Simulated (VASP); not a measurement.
# Bands of TiAl₃ along high-symmetry lines, by element

TiAl₃, tetragonal, space group I4/mmm (No. 139); a = 3.813 Å and c = 8.558 Å. An r²SCAN calculation by VASP (7 × 7 × 7 k-points). The size of the dots shows how much of each state lies on each element, as shares of the weight projected on atoms.

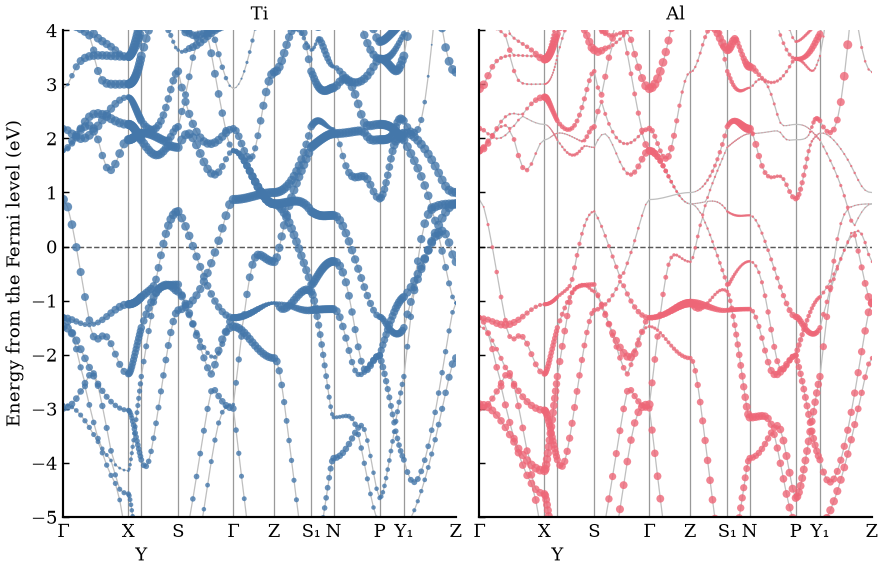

Within 0.3 eV of the Fermi level the states on these lines have 86 % of their weight on Ti and 14 % on Al. The structure is taken as given: this run doesn't tell whether it is the form that the compound takes at room conditions.

Run time: 83 s on 4 MPI ranks of Intel Xeon 6975P-C (Granite Rapids), shared host (VASP, SCF and bands, r2SCAN+rVV10, TiAl3, 4 atoms, k-mesh 7×7×7, cutoff 400 eV).
